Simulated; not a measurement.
Geometry relaxation of CrF$_{3}$ (part 1 of 2)

System: CrF$_{3}$ (C2/c, 8 atoms in the cell).
Method: DFT PBE, scalar-relativistic, plane waves, PAW, spin-polarised.

The structure derives from a Materials Project entry. It belongs to a series of runs on one base structure; here: structure listed in a database for this formula (C2/c, No. 15). Figures and captions count atoms from 1; the log counts them from 0 in places.

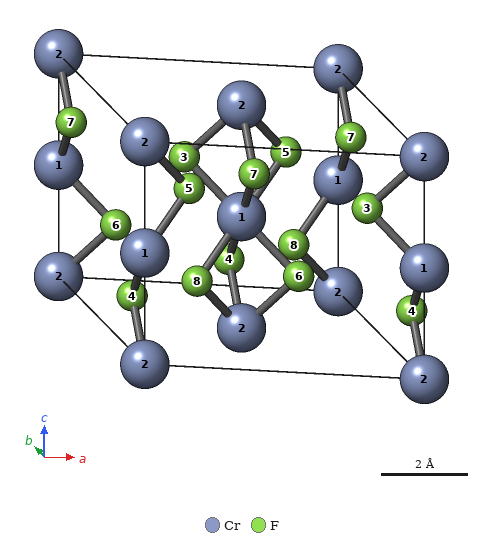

Fig. 1: The structure as given in the input (ball-and-stick view of the cell 2 times as large as that of the calculation, set on its symmetry axes, seen slightly off an axis; atoms are numbered from 1 in the order of the input). Near neighbours in the crystal (not all of them lie inside the picture): Cr has 6 F at 1.95 Å; F has 2 Cr at 1.95 Å.

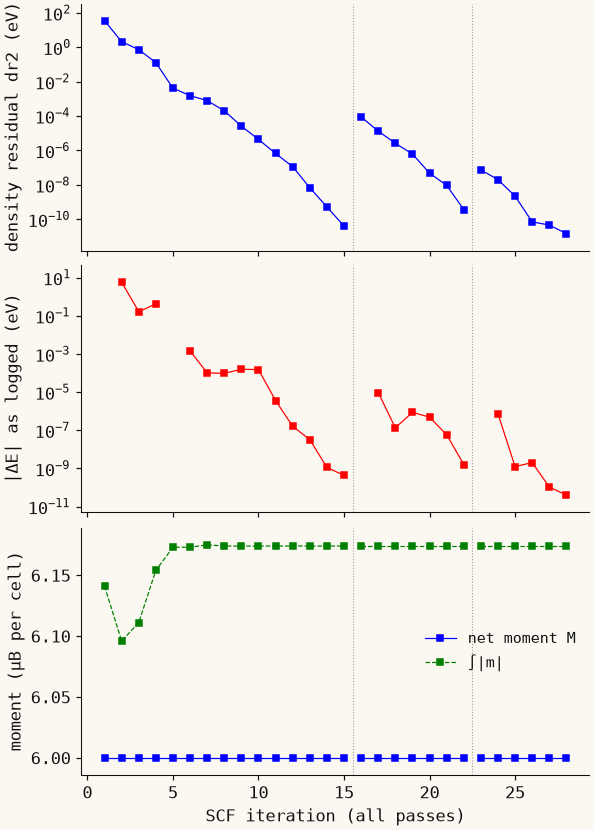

Fig. 2: Convergence of the self-consistent field: density residual dr2, size of the energy change and magnetic moment against the SCF iteration. The dotted lines part the SCF passes of the relaxation: geometry steps, rejected trials and re-solves on a re-selected basis. The passes take 15, 7 and 6 iterations. The net moment stays at 6.0 μB per cell.

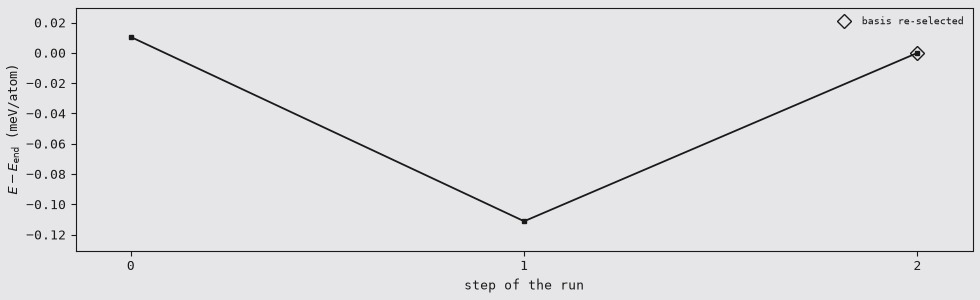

Fig. 3: Progress of the relaxation, step by step (the first geometry is step 0 here and step 1 in the log). The atoms keep their places relative to the cell (all moves are under 0.005 Å). The volume changes by −0.2 %, with a = b 5.858 → 5.855 Å (−0.1 %), c 5.365 → 5.362 Å (0.0 %). The space group stays C2/c (No. 15). Over 1 geometry step the energy falls by 0.1 meV per atom. Largest force component: 0.018 eV/Å at the start, 0.0064 eV/Å at the end. Pressure: 0.04 GPa at the start and 0.01 GPa at the end. A last SCF at the same geometry on a re-selected plane-wave basis shifts the energy by +0.1 meV per atom. (Atoms are counted from 1 in the order of the input.)

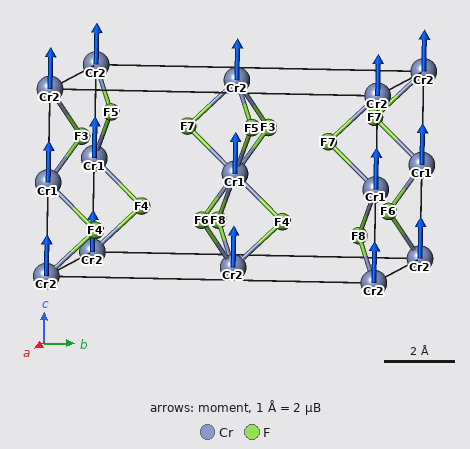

Fig. 4: Magnetic moments of the sites as blue arrows (ball-and-stick view of the cell 2 times as large as that of the calculation, set on its symmetry axes, seen slightly off an axis; atoms are numbered from 1 in the order of the input); small moments hardly show. The run is collinear, so the axis drawn is arbitrary. Site moments: Cr1, Cr2 (2.41 μB). They are counted near the atoms and needn't add up to the moment of the cell.

The input and output of the run follow.

## Input file
```yaml
crystal:
  lattice:
    - [3.3773987388, -4.786512837, 0.0]
    - [3.3773987388, 4.786512837, 0.0]
    - [-0.5433547124, 0.0, 5.3371880092]
  atoms:
    - { symbol: Cr, position: [0.0, 0.0, 0.5], spin: 2.65 }
    - { symbol: Cr, position: [0.0, 0.0, 0.0], spin: 2.65 }
    - { symbol: F, position: [0.7446189118, 0.8921120506, 0.7269831707] }
    - { symbol: F, position: [0.8528050611, 0.1471949389, 0.25] }
    - { symbol: F, position: [0.1078879494, 0.2553810882, 0.7730168293] }
    - { symbol: F, position: [0.2553810882, 0.1078879494, 0.2730168293] }
    - { symbol: F, position: [0.1471949389, 0.8528050611, 0.75] }
    - { symbol: F, position: [0.8921120506, 0.7446189118, 0.2269831707] }
basis:
  ecutwfc: 420
kpoints:
  mp_grid: { grid: [6, 6, 6] }
hamiltonian:
  xc: pbe
scf:
  occupations: { method: gaussian, width: 0.02 }
output:
  forces: true
  stress: true
  eigenvalues: true
  populations: true
magnetization:
  spin_polarized: true
relax:
  adjacent_minimum: "off"
  f_tol: 0.01
  max_steps: 80
  cell: { stress_tol: 0.05 }
```

Launch command:
```bash
dft run input.yaml --threads 1 --pin off --max-ram 2560MiB --backend cpu --events-out ev --progress --plain --runs-dir out
```

## Log
```
Engine: dft, aarch64-unknown-linux-gnu
Pseudopotentials: kind: paw
Pseudopotential: Cr, paw, valence charge 14, recommended cutoff 420 eV (normal), Cr.paw
Pseudopotential: F, paw, valence charge 7, recommended cutoff 420 eV (normal), F.paw
Functional definition: PBE
  parameter kappa = 0.804
  parameter beta = 0.06672455060314922
  exchange = pbe_x(kappa = kappa, mu = beta*pi^2/3)
  correlation = pbe_c(beta = beta)
Crystal: 8 atoms, lattice volume = 172.562 Å³
Basis set: ecut = 420 eV, 3339 PW (Γ), exchange–correlation on 80×80×72 points (8 copies of the dense FFT grid, shifted against one another)
Bands: 46, of which v1, the nominal top of the filled ones, is band 35 counted from 1 (34 counted from 0)
Symmetry: 4 space group operations
Space group: C2/c (ITA 15), of the structure as read, at distance tolerance 5.6e-5 Å
Magnetic group: BNS 15.85 (UNI 92), of the structure as read, at distance tolerance 5.6e-5 Å
k-points: 68 of 216
Non-local potential: Cr, projectors of the file, l = 0: 3, l = 1: 2, l = 2: 3, l = 3: 1
Non-local potential: F, projectors of the file, l = 0: 2, l = 1: 2, l = 2: 1
PAW form: soft (Blöchl's): semilocal exchange-correlation on the pseudo side does not see the compensation charge
PAW one-centre angular grid: Cr, 590 points (default); XC on 64 Gauss nodes
PAW one-centre angular grid: F, 110 points (default); XC on 64 Gauss nodes
Initial density: superposition of atomic densities (chi_scale 0.1, normalization cell, long waves kept (reshape's long-wave potential 0.34 eV rms))
Starting moments: Σ|m| = 5.3 μB on 2 of 8 sites
Initial wavefunctions: pseudopotential atomic-orbital guess
Functional: x = pbe(κ = 0.804, μ = 0.2195149727645171), c = pbe(β = 0.06672455060314922)
SCF iter   1: F=—  HF=-11614.502039 eV  |F-HF|=—  |Δ(HF+E_count)|=         —  Δρ=9.55e-2 (↑9.55e-2 ↓5.25e-2)  dr2=3.49e1  dr2_m=1.87e0  M=6.000 μB ∫|m|=6.141 μB  β_m=0.30  ethr=3.10e-3  ⟨swp⟩=7.7  Hψ=25646  notcnv=0
Mixer restart at iter 1: flushing history
preconditioner: auto → Resta (q_TF=auto, 2.347 Å⁻¹)  ε∞=4.2  [insulator: Δε(μ)=0.608 eV  Ē_g=11.671 eV  σ=0.020 eV  W_gap=1.00  n_scr=34 (ndim 8)  ℏωp=20.8 eV  f_vac=0.455  D(μ)=0.00/eV (n_scr^D=0)  ε∞_Penn≈4.2]
spin=Collinear: Resta preconditioning applied to the charge; magnetization (m = ρ↑ − ρ↓) channel mixes plain (no charge-response kernel on spin).
SCF iter   2: F=—  HF=-11608.711113 eV  |F-HF|=—  |Δ(HF+E_count)|=    5.79e0  Δρ=3.38e-2 (↑3.38e-2 ↓1.76e-2)  dr2=2.10e0  dr2_m=7.57e-1  M=6.000 μB ∫|m|=6.096 μB  β_m=0.33  ethr=3.10e-3  ⟨swp⟩=3.0  Hψ=14303  notcnv=0  defer=534
SCF iter   3: F=—  HF=-11608.544766 eV  |F-HF|=—  |Δ(HF+E_count)|=   1.66e-1  Δρ=1.97e-2 (↑1.97e-2 ↓1.47e-2)  dr2=7.24e-1  dr2_m=3.13e-1  M=6.000 μB ∫|m|=6.111 μB  β_m=0.64  ethr=3.00e-3  ⟨swp⟩=2.0  Hψ=8302  notcnv=0  defer=528
SCF iter   4: F=—  HF=-11608.961307 eV  |F-HF|=—  |Δ(HF+E_count)|=   4.17e-1  Δρ=4.72e-3 (↑3.50e-3 ↓4.72e-3)  dr2=1.27e-1  dr2_m=1.22e-3  M=6.000 μB ∫|m|=6.154 μB  β_m=0.82  ethr=1.03e-3  ⟨swp⟩=2.5  Hψ=12127  notcnv=0  defer=528
SCF iter   5: F=—  HF=-11608.972784 eV  |F-HF|=—  |Δ(HF+E_count)|=         —  Δρ=1.36e-3 (↑1.36e-3 ↓5.70e-4)  dr2=4.14e-3  dr2_m=7.67e-4  M=6.000 μB ∫|m|=6.173 μB  β_m=0.82  ethr=1.81e-4  ⟨swp⟩=2.5  Hψ=10267  notcnv=0  defer=528
Mixer restart at iter 5: flushing history
SCF iter   6: F=—  HF=-11608.974221 eV  |F-HF|=—  |Δ(HF+E_count)|=   1.44e-3  Δρ=4.83e-4 (↑4.83e-4 ↓4.58e-4)  dr2=1.53e-3  dr2_m=1.13e-5  M=6.000 μB ∫|m|=6.173 μB  β_m=0.76  ethr=5.91e-6  ⟨swp⟩=2.1  Hψ=12508  notcnv=0  defer=527
SCF iter   7: F=—  HF=-11608.974119 eV  |F-HF|=—  |Δ(HF+E_count)|=   1.02e-4  Δρ=3.95e-4 (↑3.95e-4 ↓2.36e-4)  dr2=7.84e-4  dr2_m=2.06e-5  M=6.000 μB ∫|m|=6.175 μB  β_m=0.78  ethr=2.19e-6  ⟨swp⟩=2.1  Hψ=11789  notcnv=0  defer=527
SCF iter   8: F=—  HF=-11608.974024 eV  |F-HF|=—  |Δ(HF+E_count)|=   9.57e-5  Δρ=1.83e-4 (↑1.68e-4 ↓1.83e-4)  dr2=2.01e-4  dr2_m=6.64e-6  M=6.000 μB ∫|m|=6.174 μB  β_m=0.69  ethr=1.12e-6  ⟨swp⟩=2.1  Hψ=9313  notcnv=0  defer=527
SCF iter   9: F=—  HF=-11608.973865 eV  |F-HF|=—  |Δ(HF+E_count)|=   1.58e-4  Δρ=4.53e-5 (↑4.53e-5 ↓4.46e-5)  dr2=2.58e-5  dr2_m=1.82e-8  M=6.000 μB ∫|m|=6.174 μB  β_m=0.80  ethr=2.87e-7  ⟨swp⟩=2.0  Hψ=9240  notcnv=0  defer=527
SCF iter  10: F=—  HF=-11608.974017 eV  |F-HF|=—  |Δ(HF+E_count)|=   1.51e-4  Δρ=2.94e-5 (↑2.94e-5 ↓2.29e-5)  dr2=4.34e-6  dr2_m=3.76e-8  M=6.000 μB ∫|m|=6.174 μB  β_m=0.75  ethr=3.69e-8  ⟨swp⟩=2.0  Hψ=8931  notcnv=0  defer=527
SCF iter  11: F=—  HF=-11608.974013 eV  |F-HF|=—  |Δ(HF+E_count)|=   3.62e-6  Δρ=1.30e-5 (↑1.30e-5 ↓1.07e-5)  dr2=6.60e-7  dr2_m=2.32e-8  M=6.000 μB ∫|m|=6.174 μB  β_m=0.71  ethr=6.20e-9  ⟨swp⟩=2.5  Hψ=10044  notcnv=0  defer=527
SCF iter  12: F=—  HF=-11608.974013 eV  |F-HF|=—  |Δ(HF+E_count)|=   1.61e-7  Δρ=3.70e-6 (↑3.70e-6 ↓3.22e-6)  dr2=1.13e-7  dr2_m=1.50e-9  M=6.000 μB ∫|m|=6.174 μB  β_m=0.86  ethr=9.43e-10  ⟨swp⟩=2.3  Hψ=9175  notcnv=0  defer=527
iter 13 did not close the SCF: its close was put off until two iterations running show no level that it waits for move by more than its bar (scf_convergence_deferred on its scf_iter line)
SCF iter  13: F=-11608.974013 eV  HF=-11608.974013 eV  |F-HF|=3.75e-9  |Δ(HF+E_count)|=   3.24e-8  Δρ=7.92e-7 (↑7.92e-7 ↓7.43e-7)  dr2=6.74e-9  dr2_m=9.51e-12  M=6.000 μB ∫|m|=6.174 μB  β_m=0.90  ethr=1.43e-10  ⟨swp⟩=10.0  Hψ=27441  notcnv=0
iter 14 did not close the SCF: its close was put off until two iterations running show no level that it waits for move by more than its bar (scf_convergence_deferred on its scf_iter line)
SCF iter  14: F=-11608.974013 eV  HF=-11608.974013 eV  |F-HF|=6.78e-10  |Δ(HF+E_count)|=   1.13e-9  Δρ=2.86e-7 (↑1.77e-7 ↓2.86e-7)  dr2=5.18e-10  dr2_m=1.17e-11  M=6.000 μB ∫|m|=6.174 μB  β_m=0.95  ethr=9.62e-12  ⟨swp⟩=1.9  Hψ=17308  notcnv=0
SCF iter  15: F=-11608.974013 eV  HF=-11608.974013 eV  |F-HF|=6.91e-11  |Δ(HF+E_count)|=  4.29e-10  Δρ=9.89e-8 (↑9.89e-8 ↓4.92e-8)  dr2=3.95e-11  dr2_m=1.34e-12  M=6.000 μB ∫|m|=6.174 μB  ethr=1.00e-12  ⟨swp⟩=1.4  Hψ=16229  notcnv=0
SCF 1 converged in 15 iterations: F = -11608.974013 eV  dr2 = 3.95e-11
  greatest PAW one-centre occupation: 1.000 electrons in one spin orbital (limit 2), on the Cr atom at site 1 (counted from 0), in its partial waves of l = 0
relax step   1: F+E_penalty+E_count = -11608.97401272 eV  Δ(F+E_penalty+E_count) = +0.000e0 eV  max|allowed force component| = 1.760e-2 eV/Å  Δτ_max = 0.0000 Å  P = +0.040 GPa  Ω = 172.562 Å³  (15 SCF iters, dr2 threshold 1.00e-7 eV, accepted)
Crystal: 8 atoms, lattice volume = 172.260 Å³
Initial density: handed on by an earlier stage of this run
Starting moments: Σ|m| = 5.3 μB on 2 of 8 sites; this step starts from the density that it was given
Initial wavefunctions: those handed on with the density
iter 1 solved again at ethr=1.12e-7 eV; its pass at ethr=3.10e-3 eV (dr2=7.85e-5 eV) is discarded
SCF iter   1: F=—  HF=-11608.974994 eV  |F-HF|=—  |Δ(HF+E_count)|=         —  Δρ=2.04e-4 (↑2.04e-4 ↓1.41e-4)  dr2=8.82e-5  dr2_m=6.36e-6  M=6.000 μB ∫|m|=6.174 μB  β_m=0.65  ethr=1.12e-7  ⟨swp⟩=2.5  Hψ=25517  notcnv=0
preconditioner: auto → Resta (q_TF=auto, 2.348 Å⁻¹)  ε∞=3.5  [insulator: Δε(μ)=1.929 eV  Ē_g=13.032 eV  σ=0.020 eV  W_gap=1.00  n_scr=34 (ndim 8)  ℏωp=20.8 eV  f_vac=0.496  D(μ)=0.00/eV (n_scr^D=0)  ε∞_Penn≈3.5  vacuum switching on, ρ_ref=1.2e-2 e/Å³]
spin=Collinear: Resta preconditioning applied to the charge; magnetization (m = ρ↑ − ρ↓) channel mixes plain (no charge-response kernel on spin).
SCF iter   2: F=—  HF=-11608.974984 eV  |F-HF|=—  |Δ(HF+E_count)|=   9.49e-6  Δρ=8.85e-5 (↑8.85e-5 ↓5.70e-5)  dr2=1.31e-5  dr2_m=1.53e-6  M=6.000 μB ∫|m|=6.174 μB  β_m=0.48  ethr=1.12e-7  ⟨swp⟩=2.0  Hψ=9130  notcnv=0
SCF iter   3: F=—  HF=-11608.974984 eV  |F-HF|=—  |Δ(HF+E_count)|=   1.34e-7  Δρ=4.39e-5 (↑4.39e-5 ↓2.62e-5)  dr2=2.60e-6  dr2_m=4.63e-7  M=6.000 μB ∫|m|=6.174 μB  β_m=0.61  ethr=1.87e-8  ⟨swp⟩=2.2  Hψ=9803  notcnv=0
SCF iter   4: F=—  HF=-11608.974985 eV  |F-HF|=—  |Δ(HF+E_count)|=   8.74e-7  Δρ=2.01e-5 (↑2.01e-5 ↓1.22e-5)  dr2=6.14e-7  dr2_m=9.11e-8  M=6.000 μB ∫|m|=6.174 μB  β_m=0.81  ethr=3.72e-9  ⟨swp⟩=2.4  Hψ=8960  notcnv=0
SCF iter   5: F=—  HF=-11608.974986 eV  |F-HF|=—  |Δ(HF+E_count)|=   4.84e-7  Δρ=4.86e-6 (↑4.86e-6 ↓3.45e-6)  dr2=4.75e-8  dr2_m=4.96e-9  M=6.000 μB ∫|m|=6.174 μB  β_m=0.90  ethr=8.77e-10  ⟨swp⟩=2.0  Hψ=10585  notcnv=0
SCF iter   6: F=—  HF=-11608.974986 eV  |F-HF|=—  |Δ(HF+E_count)|=   5.86e-8  Δρ=1.55e-6 (↑1.55e-6 ↓1.55e-6)  dr2=9.24e-9  dr2_m=1.27e-10  M=6.000 μB ∫|m|=6.174 μB  β_m=0.75  ethr=6.79e-11  ⟨swp⟩=2.2  Hψ=10863  notcnv=0
SCF iter   7: F=-11608.974986 eV  HF=-11608.974986 eV  |F-HF|=2.31e-10  |Δ(HF+E_count)|=   1.60e-9  Δρ=3.89e-7 (↑3.89e-7 ↓2.94e-7)  dr2=3.64e-10  dr2_m=2.13e-11  M=6.000 μB ∫|m|=6.174 μB  ethr=1.32e-11  ⟨swp⟩=1.9  Hψ=18458  notcnv=0
SCF 2 converged in 7 iterations: F = -11608.974986 eV  dr2 = 3.64e-10
relax step   2: F+E_penalty+E_count = -11608.97498557 eV  Δ(F+E_penalty+E_count) = -9.729e-4 eV  max|allowed force component| = 6.388e-3 eV/Å  Δτ_max = 0.0024 Å  P = +0.022 GPa  Ω = 172.260 Å³  energy of the carried Pulay correction = +8.592e-4 eV  (7 SCF iters, dr2 threshold 1.94e-8 eV, accepted)
Initial wavefunctions: pseudopotential atomic-orbital guess (no wavefunctions were taken with the density)
iter 1 solved again at ethr=2.70e-7 eV; its pass at ethr=3.10e-3 eV (dr2=1.89e-4 eV) is discarded
```

Cost: the PBE cell relaxation behind this (8 atoms in its input) needed 5 min on one thread of Arm Neoverse V1, with a peak memory of 0.93 GiB. The host was shared, so the time is rough. The program was a development build.
